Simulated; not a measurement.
Run report: Cd₂₆Te₂₇ (charge −2), field-gradient calculation (part 1 of 2)

Cd₂₆Te₂₇ (defect cell, 53 atoms in the cell, total charge −2), computed with DFT, PBE, plane waves, PAW, no spin polarisation.

The structure derives from an entry of the Crystallography Open Database.

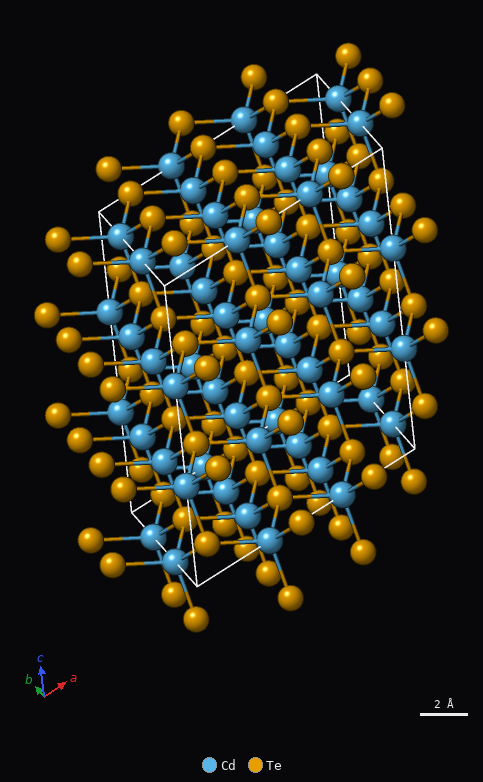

Fig. 1: The input geometry (ball-and-stick view of the cell of the calculation, seen slightly off an axis; bonded neighbours outside the cell are drawn too). An atom can appear more than once, as a periodic image. Near neighbours in the periodic cell (some may lie outside the picture): Cd has 4 Te at 2.78 Å; Te has 3 Cd at 2.78 Å; Te has 4 Cd at 2.78 Å.

### Input file
```yaml
crystal:
  lattice:
    - [0.0, 9.615, 9.615]
    - [9.615, 0.0, 9.615]
    - [9.615, 9.615, 0.0]
  atoms:
    - { symbol: Cd, position: [0.0, 0.0, 0.3333333333] }
    - { symbol: Cd, position: [0.0, 0.0, 0.6666666667] }
    - { symbol: Cd, position: [0.0, 0.3333333333, 0.0] }
    - { symbol: Cd, position: [0.0, 0.3333333333, 0.3333333333] }
    - { symbol: Cd, position: [0.0, 0.3333333333, 0.6666666667] }
    - { symbol: Cd, position: [0.0, 0.6666666667, 0.0] }
    - { symbol: Cd, position: [0.0, 0.6666666667, 0.3333333333] }
    - { symbol: Cd, position: [0.0, 0.6666666667, 0.6666666667] }
    - { symbol: Cd, position: [0.3333333333, 0.0, 0.0] }
    - { symbol: Cd, position: [0.3333333333, 0.0, 0.3333333333] }
    - { symbol: Cd, position: [0.3333333333, 0.0, 0.6666666667] }
    - { symbol: Cd, position: [0.3333333333, 0.3333333333, 0.0] }
    - { symbol: Cd, position: [0.3333333333, 0.3333333333, 0.3333333333] }
    - { symbol: Cd, position: [0.3333333333, 0.3333333333, 0.6666666667] }
    - { symbol: Cd, position: [0.3333333333, 0.6666666667, 0.0] }
    - { symbol: Cd, position: [0.3333333333, 0.6666666667, 0.3333333333] }
    - { symbol: Cd, position: [0.3333333333, 0.6666666667, 0.6666666667] }
    - { symbol: Cd, position: [0.6666666667, 0.0, 0.0] }
    - { symbol: Cd, position: [0.6666666667, 0.0, 0.3333333333] }
    - { symbol: Cd, position: [0.6666666667, 0.0, 0.6666666667] }
    - { symbol: Cd, position: [0.6666666667, 0.3333333333, 0.0] }
    - { symbol: Cd, position: [0.6666666667, 0.3333333333, 0.3333333333] }
    - { symbol: Cd, position: [0.6666666667, 0.3333333333, 0.6666666667] }
    - { symbol: Cd, position: [0.6666666667, 0.6666666667, 0.0] }
    - { symbol: Cd, position: [0.6666666667, 0.6666666667, 0.3333333333] }
    - { symbol: Cd, position: [0.6666666667, 0.6666666667, 0.6666666667] }
    - { symbol: Te, position: [0.0833333333, 0.0833333333, 0.0833333333] }
    - { symbol: Te, position: [0.0833333333, 0.0833333333, 0.4166666667] }
    - { symbol: Te, position: [0.0833333333, 0.0833333333, 0.75] }
    - { symbol: Te, position: [0.0833333333, 0.4166666667, 0.0833333333] }
    - { symbol: Te, position: [0.0833333333, 0.4166666667, 0.4166666667] }
    - { symbol: Te, position: [0.0833333333, 0.4166666667, 0.75] }
    - { symbol: Te, position: [0.0833333333, 0.75, 0.0833333333] }
    - { symbol: Te, position: [0.0833333333, 0.75, 0.4166666667] }
    - { symbol: Te, position: [0.0833333333, 0.75, 0.75] }
    - { symbol: Te, position: [0.4166666667, 0.0833333333, 0.0833333333] }
    - { symbol: Te, position: [0.4166666667, 0.0833333333, 0.4166666667] }
    - { symbol: Te, position: [0.4166666667, 0.0833333333, 0.75] }
    - { symbol: Te, position: [0.4166666667, 0.4166666667, 0.0833333333] }
    - { symbol: Te, position: [0.4166666667, 0.4166666667, 0.4166666667] }
    - { symbol: Te, position: [0.4166666667, 0.4166666667, 0.75] }
    - { symbol: Te, position: [0.4166666667, 0.75, 0.0833333333] }
    - { symbol: Te, position: [0.4166666667, 0.75, 0.4166666667] }
    - { symbol: Te, position: [0.4166666667, 0.75, 0.75] }
    - { symbol: Te, position: [0.75, 0.0833333333, 0.0833333333] }
    - { symbol: Te, position: [0.75, 0.0833333333, 0.4166666667] }
    - { symbol: Te, position: [0.75, 0.0833333333, 0.75] }
    - { symbol: Te, position: [0.75, 0.4166666667, 0.0833333333] }
    - { symbol: Te, position: [0.75, 0.4166666667, 0.4166666667] }
    - { symbol: Te, position: [0.75, 0.4166666667, 0.75] }
    - { symbol: Te, position: [0.75, 0.75, 0.0833333333] }
    - { symbol: Te, position: [0.75, 0.75, 0.4166666667] }
    - { symbol: Te, position: [0.75, 0.75, 0.75] }
total_charge: -2
kpoints:
  mp_grid: { grid: [2, 2, 2] }
scf:
  occupations: { method: cold, width: 0.001 }
  n_extra_bands: 16
hamiltonian:
  xc: pbe
  pseudopotentials: { kind: paw }
output:
  forces: true
  stress: true
  populations: true
  efg: { contact_densities: true }
```

Run on 4 threads of Arm Neoverse V1, 24 GiB of memory available, shared host.

Run as:
```bash
dft run input.yaml --threads 4 --pin off --max-ram 10240MiB --backend cpu --events-out ev --progress --plain --runs-dir out
```

### The program's output
```
scf.n_extra_bands = 16 over 477 filled bands (N_el = 954.0): the run solves 493 bands
Cd, Te: output.efg is read without spin–orbit coupling, which moves field gradients at and beside such atoms by some per cent and up to a factor of two; PAW files take it under magnetization.noncollinear and magnetization.spin_orbit
Engine: dft, aarch64-unknown-linux-gnu
Pseudopotentials: kind: paw
Pseudopotential: Cd, paw, valence charge 20, recommended cutoff 420 eV (normal), Cd.paw
Pseudopotential: Te, paw, valence charge 16, recommended cutoff 420 eV (normal), Te.paw
Functional definition: PBE
  parameter kappa = 0.804
  parameter beta = 0.06672455060314922
  exchange = pbe_x(kappa = kappa, mu = beta*pi^2/3)
  correlation = pbe_c(beta = beta)
Crystal: 53 atoms, lattice volume = 1777.779 Å³
Basis set: ecut = 420 eV, 34717 PW (Γ), exchange–correlation on 192×192×192 points (8 copies of the dense FFT grid, shifted against one another)
Bands: 493, of which v1, the nominal top of the filled ones, is band 477 counted from 1 (476 counted from 0)
Symmetry: 24 space group operations
Space group: F-43m (ITA 216), of the structure as read, at distance tolerance 1.2e-4 Å
k-points: 3 of 8
Non-local potential: Cd, projectors of the file, l = 0: 3, l = 1: 2, l = 2: 2, l = 3: 1
Non-local potential: Te, projectors of the file, l = 0: 2, l = 1: 2, l = 2: 2, l = 3: 2
PAW form: soft (Blöchl's): semilocal exchange-correlation on the pseudo side does not see the compensation charge
PAW one-centre angular grid: Cd, 590 points (default); XC on 64 Gauss nodes
PAW one-centre angular grid: Te, 590 points (default); XC on 64 Gauss nodes
Initial density: superposition of atomic densities (neutral atoms scaled as one to the charged cell's electrons: chi_scale 0, normalization atom), corrected by the library's trained network
Initial wavefunctions: pseudopotential atomic-orbital guess
Functional: x = pbe(κ = 0.804, μ = 0.2195149727645171), c = pbe(β = 0.06672455060314922)
SCF iter   1: F=—  HF=-403080.016800 eV  |F-HF|=—  |Δ(HF+E_count)|=         —  Δρ=9.12e-3  dr2=1.95e0  ethr=1.77e-3  ⟨swp⟩=6.0  Hψ=5760  notcnv=0
preconditioner: auto → Resta (q_TF=auto, 2.459 Å⁻¹)  ε∞=5.6  [insulator: Δε(μ)=0.760 eV  Ē_g=8.946 eV  σ=0.001 eV  W_gap=1.00  n_scr=458 (ndim 8)  ℏωp=19.2 eV  f_vac=0.184  D(μ)=0.00/eV (n_scr^D=0)  ε∞_Penn≈5.6]
SCF iter   2: F=—  HF=-403079.424947 eV  |F-HF|=—  |Δ(HF+E_count)|=   5.92e-1  S|Δr|=    0.00e0  Δρ=2.49e-3  dr2=3.04e-1  ethr=2.04e-4  ⟨swp⟩=2.0  Hψ=2570  notcnv=0  defer=19
SCF iter   3: F=—  HF=-403079.336908 eV  |F-HF|=—  |Δ(HF+E_count)|=   8.80e-2  S|Δr|=    0.00e0  Δρ=9.34e-4  dr2=4.84e-2  ethr=3.18e-5  ⟨swp⟩=4.0  Hψ=2480  notcnv=0  defer=19
SCF iter   4: F=—  HF=-403079.324828 eV  |F-HF|=—  |Δ(HF+E_count)|=   1.21e-2  S|Δr|=    0.00e0  Δρ=3.14e-4  dr2=3.82e-3  ethr=5.08e-6  ⟨swp⟩=3.7  Hψ=2187  notcnv=0  defer=19
SCF iter   5: F=—  HF=-403079.325912 eV  |F-HF|=—  |Δ(HF+E_count)|=   1.08e-3  S|Δr|=    0.00e0  Δρ=1.32e-4  dr2=5.33e-4  ethr=4.01e-7  ⟨swp⟩=3.0  Hψ=2673  notcnv=0  defer=19
SCF iter   6: F=—  HF=-403079.326452 eV  |F-HF|=—  |Δ(HF+E_count)|=   5.40e-4  S|Δr|=    0.00e0  Δρ=4.04e-5  dr2=4.21e-5  ethr=5.59e-8  ⟨swp⟩=3.0  Hψ=2502  notcnv=0  defer=19
SCF iter   7: F=—  HF=-403079.325951 eV  |F-HF|=—  |Δ(HF+E_count)|=   5.01e-4  S|Δr|=    0.00e0  Δρ=1.67e-5  dr2=4.74e-6  ethr=4.42e-9  ⟨swp⟩=2.0  Hψ=2203  notcnv=0  defer=19
SCF iter   8: F=—  HF=-403079.325956 eV  |F-HF|=—  |Δ(HF+E_count)|=   5.31e-6  S|Δr|=    0.00e0  Δρ=7.47e-6  dr2=8.98e-7  ethr=4.97e-10  ⟨swp⟩=2.0  Hψ=2814  notcnv=0  defer=19
SCF iter   9: F=-403079.325958 eV  HF=-403079.325958 eV  |F-HF|=1.41e-7  |Δ(HF+E_count)|=   1.15e-6  S|Δr|=    0.00e0  Δρ=1.48e-6  dr2=7.30e-8  ethr=1.05e-11  ⟨swp⟩=8.7  Hψ=7162  notcnv=0
SCF 1 converged in 9 iterations: F = -403079.325958 eV  dr2 = 7.30e-8
  greatest PAW one-centre occupation: 1.000 electrons in one spin orbital (limit 2), on the Cd atom at site 18 (counted from 0), in its partial waves of l = 0
SCF converged after 9 iterations
Stability not checked: this state was not tested for a lower state beside it, because cold or Methfessel-Paxton smearing, or corrected tetrahedra, fill the levels in a way that the test cannot read (fill_not_monotonic; see scf.lower_state_search)
Free energy (F): -403079.325958 eV
Harris-Foulkes:  -403079.325958 eV  (|F-HF|=1.41e-7)
Internal energy: -403079.325958 eV  (E = F + TS)
E sigma→0 (E₀):  -403079.325958 eV
Fermi energy:    8.311212 eV
Step filling:    the computed levels leave a gap of 0.5507 eV = 550.7 smearing widths at the electron count; against every level under it full and every level over it empty, smearing changes F+E_penalty+E_count by +0.00e0 meV and its σ→0 estimate by +0.00e0 meV
--- Per-component energies (eV) ---
  E_band       = -20654.609461
  E_kinetic    = 18047.651377
  E_local      = -143364.378871  (includes V_loc(G=0)·N_el)
  E_nonlocal   = -7504.667216
  E_hartree    = 72544.751187
  E_xc         = -7981.271801
  E_vxc        = -8614.780168  (∫ρ·V_xc dr)
  E_paw        = -232052.958410  (= ΣΔE_a)
  E_vpaw       = -24307.938625  (= ΣTr[D̂ρ^β])
  E_aug_tail   = -0.005557  (compensation charges beyond the density's cutoff)
  E_ewald      = -102768.446667
  E_smearing   = -0.000000  (= −TS)
  E_closure    = 0.000000  (closes the sum)
  E_deformation_potential = -25.671673  (in the stress; not in F)
  Σ components = -403079.325958   (vs F -403079.325958, Δ=0.00e0)
--- Forces (eV/Å), atoms counted from 1 ---
  atom   1  Cd    -0.21872367    -0.21872367     0.39699418
  atom   2  Cd     0.21872367     0.21872367     0.39699418
  atom   3  Cd    -0.21872367     0.39699418    -0.21872367
  atom   4  Cd    -0.07281738     0.07281738     0.07281738
  atom   5  Cd    -0.39699418     0.21872367    -0.21872367
  atom   6  Cd     0.21872367     0.39699418     0.21872367
  atom   7  Cd    -0.39699418    -0.21872367     0.21872367
  atom   8  Cd    -0.06034796     0.06034796     0.06034796
  atom   9  Cd     0.39699418    -0.21872367    -0.21872367
  atom  10  Cd     0.07281738    -0.07281738     0.07281738
  atom  11  Cd     0.21872367    -0.39699418    -0.21872367
  atom  12  Cd     0.07281738     0.07281738    -0.07281738
  atom  13  Cd    -0.07281738    -0.07281738    -0.07281738
  atom  14  Cd     0.00000000    -0.00000000    -0.07508511
  atom  15  Cd     0.21872367    -0.21872367    -0.39699418
  atom  16  Cd     0.00000000    -0.07508511     0.00000000
  atom  17  Cd     0.07508511    -0.00000000    -0.00000000
  atom  18  Cd     0.39699418     0.21872367     0.21872367
  atom  19  Cd    -0.21872367    -0.39699418     0.21872367
  atom  20  Cd     0.06034796    -0.06034796     0.06034796
  atom  21  Cd    -0.21872367     0.21872367    -0.39699418
  atom  22  Cd    -0.07508511    -0.00000000     0.00000000
  atom  23  Cd     0.00000000     0.07508511     0.00000000
  atom  24  Cd     0.06034796     0.06034796    -0.06034796
  atom  25  Cd     0.00000000    -0.00000000     0.07508511
  atom  26  Cd    -0.06034796    -0.06034796    -0.06034796
  atom  27  Te    -0.34633278    -0.34633278    -0.34633278
  atom  28  Te    -0.00000000     0.00000000    -0.06338179
  atom  29  Te     0.34633278     0.34633278    -0.34633278
  atom  30  Te    -0.00000000    -0.06338179    -0.00000000
  atom  31  Te     0.06338179     0.00000000    -0.00000000
  atom  32  Te     0.04963490    -0.04963490     0.06823307
  atom  33  Te     0.34633278    -0.34633278     0.34633278
  atom  34  Te     0.04963490     0.06823307    -0.04963490
  atom  35  Te    -0.06823307    -0.04963490    -0.04963490
  atom  36  Te    -0.06338179     0.00000000    -0.00000000
  atom  37  Te    -0.00000000     0.06338179    -0.00000000
  atom  38  Te    -0.04963490     0.04963490     0.06823307
  atom  39  Te    -0.00000000     0.00000000     0.06338179
  atom  40  Te     0.01763065     0.01763065     0.01763065
  atom  41  Te    -0.01763065    -0.01763065     0.01763065
  atom  42  Te    -0.04963490     0.06823307     0.04963490
  atom  43  Te    -0.01763065     0.01763065    -0.01763065
  atom  44  Te    -0.06823307     0.04963490     0.04963490
  atom  45  Te    -0.34633278     0.34633278     0.34633278
  atom  46  Te     0.06823307     0.04963490    -0.04963490
  atom  47  Te    -0.04963490    -0.06823307    -0.04963490
  atom  48  Te     0.06823307    -0.04963490     0.04963490
  atom  49  Te     0.01763065    -0.01763065    -0.01763065
  atom  50  Te     0.04963490    -0.06823307     0.04963490
  atom  51  Te    -0.04963490    -0.04963490    -0.06823307
  atom  52  Te     0.04963490     0.04963490    -0.06823307
  atom  53  Te    -0.00000000     0.00000000     0.00000000
  max |Σ_I F_I| component: 6.92e-16 eV/Å
--- Stress (GPa, compression-positive) ---
        4.042658       0.000000      -0.000000
        0.000000       4.042658       0.000000
       -0.000000       0.000000       4.042658
  P = ⅓ Tr σ = 4.0427 GPa (40.427 kbar)
--- PAW observables at the nuclei: V_zz in 10²¹ V/m², potentials from the cell's mean, atoms counted from 1 ---
  atom   1  Cd V_zz =    -2.947622   η = 0.4963   by run symmetry: allowed
            electrostatic potential = -7704.714019 V   contact ρ = 1035924.747167 e/Å³
  atom   2  Cd V_zz =    -2.947622   η = 0.4963   by run symmetry: allowed
            electrostatic potential = -7704.714019 V   contact ρ = 1035924.747167 e/Å³
  atom   3  Cd V_zz =    -2.947622   η = 0.4963   by run symmetry: allowed
            electrostatic potential = -7704.714019 V   contact ρ = 1035924.747167 e/Å³
  atom   4  Cd V_zz =    +0.809565   η = 0.0000   by run symmetry: allowed
            electrostatic potential = -7704.458082 V   contact ρ = 1035923.635555 e/Å³
  atom   5  Cd V_zz =    -2.947622   η = 0.4963   by run symmetry: allowed
            electrostatic potential = -7704.714019 V   contact ρ = 1035924.747167 e/Å³
  atom   6  Cd V_zz =    -2.947622   η = 0.4963   by run symmetry: allowed
            electrostatic potential = -7704.714019 V   contact ρ = 1035924.747167 e/Å³
  atom   7  Cd V_zz =    -2.947622   η = 0.4963   by run symmetry: allowed
            electrostatic potential = -7704.714019 V   contact ρ = 1035924.747167 e/Å³
  atom   8  Cd V_zz =    +0.646147   η = 0.0000   by run symmetry: allowed
            electrostatic potential = -7704.451338 V   contact ρ = 1035924.427586 e/Å³
  atom   9  Cd V_zz =    -2.947622   η = 0.4963   by run symmetry: allowed
            electrostatic potential = -7704.714019 V   contact ρ = 1035924.747167 e/Å³
  atom  10  Cd V_zz =    +0.809565   η = 0.0000   by run symmetry: allowed
            electrostatic potential = -7704.458082 V   contact ρ = 1035923.635555 e/Å³
  atom  11  Cd V_zz =    -2.947622   η = 0.4963   by run symmetry: allowed
            electrostatic potential = -7704.714019 V   contact ρ = 1035924.747167 e/Å³
  atom  12  Cd V_zz =    +0.809565   η = 0.0000   by run symmetry: allowed
            electrostatic potential = -7704.458082 V   contact ρ = 1035923.635555 e/Å³
  atom  13  Cd V_zz =    +0.809565   η = 0.0000   by run symmetry: allowed
            electrostatic potential = -7704.458082 V   contact ρ = 1035923.635555 e/Å³
  atom  14  Cd V_zz =    -0.441047   η = 0.7710   by run symmetry: allowed
            electrostatic potential = -7704.369220 V   contact ρ = 1035923.847977 e/Å³
  atom  15  Cd V_zz =    -2.947622   η = 0.4963   by run symmetry: allowed
            electrostatic potential = -7704.714019 V   contact ρ = 1035924.747167 e/Å³
  atom  16  Cd V_zz =    -0.441047   η = 0.7710   by run symmetry: allowed
            electrostatic potential = -7704.369220 V   contact ρ = 1035923.847977 e/Å³
  atom  17  Cd V_zz =    -0.441047   η = 0.7710   by run symmetry: allowed
            electrostatic potential = -7704.369220 V   contact ρ = 1035923.847977 e/Å³
  atom  18  Cd V_zz =    -2.947622   η = 0.4963   by run symmetry: allowed
            electrostatic potential = -7704.714019 V   contact ρ = 1035924.747167 e/Å³
  atom  19  Cd V_zz =    -2.947622   η = 0.4963   by run symmetry: allowed
            electrostatic potential = -7704.714019 V   contact ρ = 1035924.747167 e/Å³
  atom  20  Cd V_zz =    +0.646147   η = 0.0000   by run symmetry: allowed
            electrostatic potential = -7704.451338 V   contact ρ = 1035924.427586 e/Å³
  atom  21  Cd V_zz =    -2.947622   η = 0.4963   by run symmetry: allowed
            electrostatic potential = -7704.714019 V   contact ρ = 1035924.747167 e/Å³
  atom  22  Cd V_zz =    -0.441047   η = 0.7710   by run symmetry: allowed
            electrostatic potential = -7704.369220 V   contact ρ = 1035923.847977 e/Å³
  atom  23  Cd V_zz =    -0.441047   η = 0.7710   by run symmetry: allowed
            electrostatic potential = -7704.369220 V   contact ρ = 1035923.847977 e/Å³
  atom  24  Cd V_zz =    +0.646147   η = 0.0000   by run symmetry: allowed
            electrostatic potential = -7704.451338 V   contact ρ = 1035924.427586 e/Å³
  atom  25  Cd V_zz =    -0.441047   η = 0.7710   by run symmetry: allowed
            electrostatic potential = -7704.369220 V   contact ρ = 1035923.847977 e/Å³
  atom  26  Cd V_zz =    +0.646147   η = 0.0000   by run symmetry: allowed
```

The run behind this (53 atoms in its input) took 2.1 min (wall time) on 4 threads of Arm Neoverse V1. The machine was shared with other jobs. The program was a development build.
